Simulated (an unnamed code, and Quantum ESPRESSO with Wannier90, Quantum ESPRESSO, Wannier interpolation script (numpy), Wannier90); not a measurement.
**PdPt: Hall conductivities by two programs**

The same cell of PdPt goes through two programs. Which numbers are robust?

Main program and level: unnamed code, and Quantum ESPRESSO with Wannier90; PBE, plane waves, spinors with spin–orbit coupling; Wannier interpolation.

In doubt: a PseudoDojo file used here is known to give poor structures and forces (steps 5, 6, 7, 8), which bears on pressures, cells, forces and phonons.

### Step 1. The starting structure

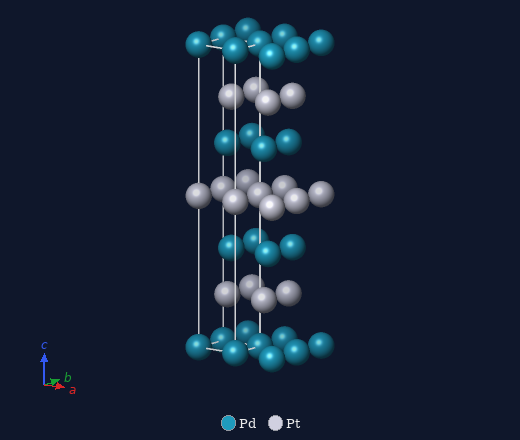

The starting structure, seen slightly off an axis (palladium blue, platinum light grey). 2×2×1 cells are drawn. This picture shows the conventional cell, with its axes. Some periodic images of atoms are drawn too.

The cell is taken from the Materials Project. The cell comes from a database of computed structures and need not be a phase that has been made.

### Step 2. Self-consistent run, the unnamed code

Without spin–orbit coupling the spin Hall conductivity of a non-magnetic crystal vanishes, so the run uses two-component states. It also sets the energy scale for the windows of the Wannier step. A path through the zone is solved too, as a test for the model.

The input, input.yaml:

```yaml
crystal:
  lattice:
    - [1.3834012978, 0.7987071117, 4.5603668681]
    - [-1.3834012978, 0.7987071117, 4.5603668681]
    - [0.0, -1.5974142233, 4.5603668681]
  atoms:
    - { symbol: Pd, position: [0.0, 0.0, 0.0] }
    - { symbol: Pt, position: [0.5, 0.5, 0.5] }
kpoints:
  mp_grid: { grid: [9, 9, 9] }
  band_path:
    path:
      - [0.0, 0.0, 0.0]
      - [0.5, 0.5, 0.5]
      - [0.8128837586, 0.1871162414, 0.5]
      - [0.5, -0.1871162414, 0.1871162414]
      - [0.5, 0.0, 0.0]
      - [0.0, 0.0, 0.0]
    npoints: 15
scf:
  occupations: { method: fermi_dirac, width: 0.05 }
  n_extra_bands: 18
  max_iter: 120
hamiltonian:
  xc: pbe
magnetization:
  noncollinear: true
  spin_orbit: true
output:
  write_bands: true
  eigenvalues: true
checkpoint:
  write: ck
```

The run is started by

```sh
dft run input.yaml --threads 2 --pin off --max-ram 6144MiB --backend cpu --events-out ev --progress --plain --runs-dir out
```

Numbers of over 12 decimals in the logs are rounded to 6 here.

Log:

```text
[...]
k-point 0: bands = [... 32 lower, 19.9474, 19.9474, 21.0526, 21.0526, 21.3791, 21.3791, 21.4967, 21.4967, ... 14 higher]
  k-point 1: bands = [... 32 lower, 19.7553, 19.7553, 20.0032, 20.0032, 21.1510, 21.1510, 23.4431, 23.4431, ... 14 higher]
  k-point 2: bands = [... 32 lower, 19.5009, 19.5009, 20.2669, 20.2669, 20.8663, 20.8663, 25.3194, 25.3194, ... 14 higher]
  k-point 84: bands = [... 32 lower, 19.5993, 19.5993, 19.8637, 19.8637, 20.5347, 20.5347, 21.0101, 21.0101, ... 14 higher]
[key lines of the parts left out:]
SCF converged after 9 iterations
Magnetization: |M| = 0.0000 μB,  M = (+0.0000, +0.0000, +0.0000) μB
Free energy (F): -19532.685158 eV
Fermi energy:    21.281862 eV
```

The job ended after 16 s (2 threads of Arm Neoverse V2, shared host; peak memory 0.53 GiB; 31 s of CPU time).

This step gave:

| Property | Result |
| --- | --- |
| Fermi energy | 21.28 eV |

The run, held to time reversal, converged; its Fermi energy lies at 21.28 eV on this program's zero.

### Step 3. Overlaps and projections

Hall sums need up to millions of k-points, far too many to solve directly. Wannier functions carry the Hamiltonian from a coarse mesh to any point. States in the frozen window are kept exactly on the mesh, and the wide outer window gives the s and p orbitals states to project on.

Trial orbitals: Pd 5s, Pd 5p, Pd 4d, Pt 6s, Pt 6p and Pt 5d (36 spinor functions). The windows are counted from the Fermi energy of the run before: outer to 40.7 eV above it, frozen to 3.0 eV.

input.yaml, the sections that differ from step 2:

```yaml
kpoints:
  mp_grid: { grid: [9, 9, 9] }
checkpoint:
  read: ck
output:
  wannier:
    kmesh: [6, 6, 6]
    projections:
      - { species: Pd, l: s, shell: 5 }
      - { species: Pd, l: p, shell: 5 }
      - { species: Pd, l: d, shell: 4 }
      - { species: Pt, l: s, shell: 6 }
      - { species: Pt, l: p, shell: 6 }
      - { species: Pt, l: d, shell: 5 }
    seedname: w
    disentanglement: { window: [12.21, 61.98], frozen_window: [12.21, 24.28] }
# crystal, scf, hamiltonian, magnetization: as in step 2
```

Log:

```text
[...]
Pd: the file doesn't list 5s, so it is added from the neutral free atom; the dataset's partial waves leave at most 7.1e-5 of an orbital's norm unspanned inside its sphere
Pd: the file doesn't list 5p, so it is added from the neutral free atom; the dataset's partial waves leave at most 3.7e-4 of an orbital's norm unspanned inside its sphere
[...]
k-point 0: bands = [... 32 lower, 19.9474, 19.9474, 21.0526, 21.0526, 21.3791, 21.3791, 21.4967, 21.4967, ... 14 higher]
  k-point 1: bands = [... 32 lower, 19.7553, 19.7553, 20.0031, 20.0031, 21.1509, 21.1509, 23.4430, 23.4430, ... 14 higher]
  k-point 2: bands = [... 32 lower, 19.5009, 19.5009, 20.2668, 20.2668, 20.8663, 20.8663, 25.3194, 25.3194, ... 14 higher]
  k-point 84: bands = [... 32 lower, 19.5993, 19.5993, 19.8637, 19.8637, 20.5347, 20.5347, 21.0101, 21.0101, ... 14 higher]
[key lines of the parts left out:]
SCF converged after 3 iterations
Magnetization: |M| = 0.0000 μB,  M = (+0.0000, +0.0000, +0.0000) μB
Free energy (F): -19532.685158 eV
Fermi energy:    21.281830 eV
```

The job ended after 57 s (2 threads; peak memory 1.5 GiB).

The run wrote the overlaps, projections and energies for the next step.

### Step 4. Sums over the zone

The spin Berry curvature peaks sharply where spin–orbit coupling splits states near the Fermi energy, so the sum is repeated on finer meshes, and a temperature smooths the occupation step.

A script picks the subspace from the projections, lowers the spread by a short descent, and takes spin and orbital operators from the orthonormalised projections. Pairs of states closer than 0.02 eV are damped in the spin and orbital sums (the key broadening serves the optics alone). Meshes are rounded to multiples of the Wannier mesh, and the results are averaged over the point group, which imposes its zeros and equalities. The tops of the windows are set anew from the energies on the Wannier mesh. The key l_leaves_out drops the listed p shells from the orbital operator. 

The input, berry.in:

```
seed = w
model = projections
fermi_energy = 21.28186
temperature = 300
threads = 2
electrons = 20
meshes = 18 18 18  36 36 36  54 54 54
reduce_mesh = true
outer_window = 12.21 61.20
frozen_window = 12.21 24.28
subspace_iterations = 15
spread_steps = 150
start = atomic
l_leaves_out = 2 5  # p shells of the metals
broadening = 0.2
bands_file = bands.tsv
path = 0 0 0  0.5 0.5 0.5  0.81288376 0.18711624 0.5  0.5 -0.18711624 0.18711624  0.5 0 0  0 0 0
check_window = 1.5
```

The run is started by

```sh
python berry.py berry.in
```

Log:

```text
Wannier interpolation of Berry-phase quantities

 bands 86, functions 36, k-points 216 (6 6 6), neighbours 8
 states in the outer window: 62 to 68; frozen: 20 to 24
 subspace: Omega_I = 29.1266 A^2 after 15 iterations; least singular value of the projections 4.78e-02; spread descent 65 steps; share on the trial orbitals 0.9909
 total spread 46.9647 A^2
   n      centre (A)                     spread (A^2)
   1    0.0000    0.0000    0.0000     1.6341
   2    0.0000    0.0000    0.0000     1.6341
   3    0.0000    0.0000    0.0000     2.1723
   4    0.0000    0.0000    0.0000     2.1723
   5    0.0000    0.0000    0.0000     2.1188
   6    0.0000    0.0000    0.0000     2.1188
[...]
sums are averaged over 24 operations of the point group (12 with time reversal)
 Fermi level of the model for 20 electrons at 300 K: 21.2867 eV (+5 meV from the typed one)

 bands on the path within 1.5 eV of the Fermi level: miss against the run's own, r.m.s. 2.7 meV, largest 20 meV (856 levels)
 model ready after 36 s

 anomalous Hall conductivity at the Fermi level (S/cm)
   mesh            T = 0: yz          zx          xy    |  T: yz          zx          xy       seconds   points summed
   18   18   18          0.0         0.0         0.0  |         0.0         0.0         0.0       7.6      5832
   36   36   36          0.0         0.0         0.0  |         0.0         0.0         0.0       8.9      6912
   54   54   54          0.0         0.0         0.0  |         0.0         0.0         0.0      23.5     18360
 mesh 18 18 18: spin Hall z:xy x:yz y:zx    2114.0    1892.9    1701.5; orbital    1264.6     804.3     193.7; Nernst   0.000   0.000   0.000
 mesh 36 36 36: spin Hall z:xy x:yz y:zx    2164.3    1943.7    1822.5; orbital    1175.8     911.2     172.2; Nernst   0.000   0.000   0.000
 mesh 54 54 54: spin Hall z:xy x:yz y:zx    2222.2    1925.4    1759.0; orbital    1173.8     805.7     183.2; Nernst   0.000   0.000   0.000
 largest part removed by the averaging on the shifted mesh 18 18 18 (noise of model and mesh): ahc 0, shc 57, ohc 80

 at the Fermi level, T = 300 K: states below 19.993, density of states 3.374 /eV a cell
[...]
plasma energies xx yy zz (eV):    6.763    6.763    5.862
[...]
spin Hall conductivity ((hbar/e) S/cm); rows current, columns field
   x       -92.0        0.0        0.0
             0.0       92.0     1925.4
             0.0    -1759.0        0.0
   y         0.0       92.0    -1925.4
            92.0        0.0        0.0
          1759.0        0.0        0.0
   z         0.0     2222.2        0.0
         -2222.2        0.0        0.0
             0.0        0.0        0.0
 orbital (atom-centred) Hall conductivity ((hbar/e) S/cm); rows current, columns field
   x       -46.9        0.0        0.0
             0.0       46.9      805.7
             0.0     -183.2        0.0
   y         0.0       46.9     -805.7
            46.9        0.0        0.0
           183.2        0.0        0.0
   z         0.0     1173.8        0.0
         -1173.8        0.0        0.0
             0.0        0.0        0.0
[...]
done after 76 s
```

Run time: 76 s. Hardware: 2 threads; peak memory 0.98 GiB; 2 min of CPU time.

The model follows the run's bands within 1.5 eV of the Fermi energy to 2.7 meV r.m.s. and 20 meV at worst, inside the 50 and 400 meV that were set as limits.

On the meshes from coarse to fine the spin Hall component z:xy at 300 K reads 2114, 2164 and 2222 (hbar/e) S/cm. The last step changes it by about 3 %, in the same direction as the step before and not much less, so it is still drifting.

T = 300 K, mesh [54, 54, 54]. Table of spin Hall conductivity by shift of the Fermi energy, zero at the neutral filling; values in (hbar/e) S/cm:

```tsv
shift of the Fermi energy (eV)	z:xy	x:yz	y:zx
-1.4	-383	-227	-257
-1.2	63.5	88.3	67.1
-1.0	276	214	228
-0.8	515	392	435
-0.6	790	640	678
-0.4	1480	1143	1074
-0.2	2230	1833	1755
0.0	2222	1925	1759
0.2	1835	1502	1384
0.4	1368	1041	948
0.6	1053	759	608
0.8	799	614	532
1.0	607	503	486
1.2	499	443	433
1.4	409	390	383
```

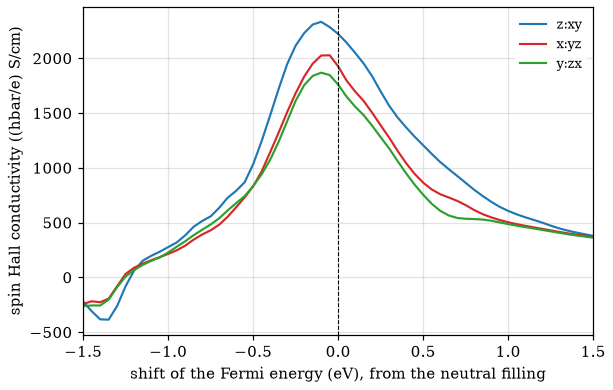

Spin Hall conductivity, plotted against shift of the Fermi energy.

### Step 5. Self-consistent run, Quantum ESPRESSO

The second program starts from the same cell.

The input, scf.in:

```
&control
  calculation = 'scf', prefix = 'w', outdir = './tmp', pseudo_dir = './pseudo'
/
&system
  ibrav = 0, nat = 2, ntyp = 2
  ecutwfc = 71
  occupations = 'smearing', smearing = 'fd', degauss = 0.003675
  nbnd = 55
  noncolin = .true., lspinorb = .true.
/
&electrons
  conv_thr = 1e-09, mixing_beta = 0.4, mixing_mode = 'plain', electron_maxstep = 100
/
CELL_PARAMETERS angstrom
 1.38340130 0.79870711 4.56036687
 -1.38340130 0.79870711 4.56036687
 0.00000000 -1.59741422 4.56036687
ATOMIC_SPECIES
 Pd 1.0 Pd.upf
 Pt 1.0 Pt.upf
ATOMIC_POSITIONS crystal
 Pd 0.00000000 0.00000000 0.00000000
 Pt 0.50000000 0.50000000 0.50000000
K_POINTS automatic
 9 9 9 0 0 0
```

The run is started by

```sh
OMP_NUM_THREADS=1 mpirun -n 2 pw.x -nk 2 -in scf.in > scf.out
```

Log:

```text
[excerpt: banner, timings and solver notes left out]
Program PWSCF v.7.5 starts
     bravais-lattice index     =            0
     lattice parameter (alat)  =       9.1312  a.u.
     unit-cell volume          =     204.0250 (a.u.)^3
     number of atoms/cell      =            2
     number of atomic types    =            2
     number of electrons       =        36.00
     number of Kohn-Sham states=           55
[...]
Called by electrons:
     Called by c_bands:
     Called by *egterg:
     Called by h_psi:
     General routines
     Parallel routines
=------------------------------------------------------------------------------=
   JOB DONE.
=------------------------------------------------------------------------------=
=------------------------------------------------------------------------------=
   JOB DONE.
=------------------------------------------------------------------------------=
[key lines of the parts left out:]
!    total energy              =    -532.59476082 Ry
the Fermi energy is    21.3711 ev
convergence has been achieved in  12 iterations
```

Hardware: 2 MPI ranks.

This step gave:

```yaml
fermi_energy: 21.37 eV
```

The run, held to time reversal, converged; its Fermi energy lies at 21.37 eV on this program's zero.

### Step 6. Non-self-consistent run

This interface needs every point of a uniform mesh, without symmetry, and many empty states for the outer window.

The input, nscf.in:

```
&control
  calculation = 'nscf', prefix = 'w', outdir = './tmp', pseudo_dir = './pseudo', verbosity = 'low'
/
&system
  ibrav = 0, nat = 2, ntyp = 2
  ecutwfc = 71
  occupations = 'smearing', smearing = 'fd', degauss = 0.003675
  nbnd = 90
  noncolin = .true., lspinorb = .true.
  nosym = .true., noinv = .true.
/
&electrons
  conv_thr = 1e-09, mixing_beta = 0.4, mixing_mode = 'plain', electron_maxstep = 100, diago_full_acc = .true.
/
CELL_PARAMETERS angstrom
 1.38340130 0.79870711 4.56036687
 -1.38340130 0.79870711 4.56036687
 0.00000000 -1.59741422 4.56036687
ATOMIC_SPECIES
 Pd 1.0 Pd.upf
 Pt 1.0 Pt.upf
ATOMIC_POSITIONS crystal
 Pd 0.00000000 0.00000000 0.00000000
 Pt 0.50000000 0.50000000 0.50000000
K_POINTS crystal
216
 0.0000000000 0.0000000000 0.0000000000 0.00462963
 0.0000000000 0.0000000000 0.1666666667 0.00462963
 0.0000000000 0.0000000000 0.3333333333 0.00462963
 ... (the rest of the uniform mesh)
```

The run is started by

```sh
OMP_NUM_THREADS=1 mpirun -n 2 pw.x -nk 2 -in nscf.in > nscf.out
```

Log:

```text
[excerpt: banner, timings and solver notes left out]
[banner, memory and clock lines left out]
     bravais-lattice index     =            0
     lattice parameter (alat)  =       9.1312  a.u.
     unit-cell volume          =     204.0250 (a.u.)^3
     number of atoms/cell      =            2
     number of atomic types    =            2
     number of electrons       =        36.00
     number of Kohn-Sham states=           90
     kinetic-energy cutoff     =      71.0000  Ry
     charge density cutoff     =     284.0000  Ry
[...]
Dense  grid:    16463 G-vectors     FFT dimensions: (  50,  50,  50)
     The potential is recalculated from file :
     ./tmp/w.save/charge-density
     Starting wfcs are   38 randomized atomic wfcs +   52 random wfcs
     Band Structure Calculation
     End of band structure calculation
     Number of k-points >= 100: set verbosity='high' to print the bands.
     the Fermi energy is    21.3387 ev
     (compare with:    21.3711 eV, computed in scf)
     XML data file, pseudopotentials, collected wavefunctions
```

### Step 7. The interface to Wannier90

Overlaps between neighbouring points give spreads and the position operator; the spin matrices serve the spin current.

The input, pw2wan.in:

```
&inputpp
  outdir = './tmp', prefix = 'w', seedname = 'w'
  write_mmn = .true., write_amn = .true., write_spn = .true., spn_formatted = .true.
/
```

The run is started by

```sh
OMP_NUM_THREADS=1 mpirun -n 2 pw2wannier90.x -in pw2wan.in > pw2wannier90.out
```

Log:

```text
[excerpt: banner, timings and solver notes left out]
[banner, memory and clock lines left out]
     Reading nscf_save data
     ./tmp/w.save/
     IMPORTANT: XC functional enforced from input :
     Exchange-correlation= PBE
                           (   1   4   3   4   0   0   0)
     Any further DFT definition will be discarded
     Please, verify this is what you really want
     Reading collected, re-writing distributed wavefunctions
      Spin CASE ( non-collinear )
  Wannier mode is: standalone
  -----------------
  *** Reading nnkp
  -----------------
[...]
0.000000    0.000000    0.000000  1  1  1    1.000000
[... cut ...]
  *** Compute  A projections
  Number of local k points =      216
  AMN calculated
  ---------------
  *** Compute  M
  ---------------
  Number of local k points =      216
  MMN calculated
  ------------------
  *** Compute  Spin
  ------------------
  Number of local k points =      216
  SPIN calculated
  *** Orbital terms are not computed
  *** SHC terms are not computed
  ----------------
  *** Write bands
  ----------------
  *** Plot info is not printed
  *** Parity info is not printed
  ------------
  *** Stop pp
  ------------
     Internal routines:
     Internal routines:
```

### Step 8. Wannier90

Wannier90 first disentangles the subspace, then fixes the gauge.

The input, w.win:

```
num_wann = 36
num_bands = 74
exclude_bands = 1-16
dis_win_max = 64.24
dis_froz_max = 24.37
dis_num_iter = 200
dis_conv_tol = 1e-7
dis_mix_ratio = 0.8
num_iter = 200
conv_tol = 1e-6
conv_window = 4
num_print_cycles = 50
guiding_centres = true
spinors = true
spn_formatted = true
write_u_matrices = true
begin projections
f=0.000000,0.000000,0.000000:s;p;d
f=0.500000,0.500000,0.500000:s;p;d
end projections
begin unit_cell_cart
ang
 1.38340130 0.79870711 4.56036687
 -1.38340130 0.79870711 4.56036687
 0.00000000 -1.59741422 4.56036687
end unit_cell_cart
begin atoms_frac
Pd 0.00000000 0.00000000 0.00000000
Pt 0.50000000 0.50000000 0.50000000
end atoms_frac
mp_grid = 6 6 6
begin kpoints
 0.0000000000 0.0000000000 0.0000000000
 0.0000000000 0.0000000000 0.1666666667
 0.0000000000 0.0000000000 0.3333333333
 ... (the rest of the uniform mesh)
end kpoints
```

The run is started by

```sh
OMP_NUM_THREADS=1 mpirun -n 2 wannier90.x w > wannier90.out
```

Log:

```text
[excerpt: banners, tables of k-points and intermediate centres left out]
                                    SYSTEM
                                    ------
                              Lattice Vectors (Ang)
                    a_1     1.383401   0.798707   4.560367
                    a_2    -1.383401   0.798707   4.560367
                    a_3     0.000000  -1.597414   4.560367
                   Unit Cell Volume:      30.23338  (Ang^3)
                        Reciprocal-Space Vectors (Ang^-1)
                    b_1     2.270919   1.311116   0.459260
[...]
 All done: wannier90 exiting
```

This step gave:

* gauge-invariant spread: 27.57 Å²
* diagonal spread: 0.02120 Å²
* off-diagonal spread: 8.239 Å²
* total spread: 35.83 Å²

Interpolated by postw90 (geninterp) along a path through the zone, the model misses the run's bands near the Fermi energy by 3.5 meV r.m.s. (22 meV at most).

[end of part 1 of 2]

[Logs and program files are shortened in this print: banners, set-up blocks, solver, clock and traceback lines can be left out without a mark of their own.]

[Logs are printed without paths, hosts, clocks, repeated set-up lines and the standing remarks that a program may print on its own settings, such as how far it seeks lower states.]

[Hosts, paths, dates, database ids (printed as entryN), source tags and the programs' standing remarks are cut or masked in the printed files.]

[Where a cell is said to come from a database of computed structures, the database is the Materials Project.]

[Lattice constants of own cells that a recipe calls measured were typed without a cited source.]
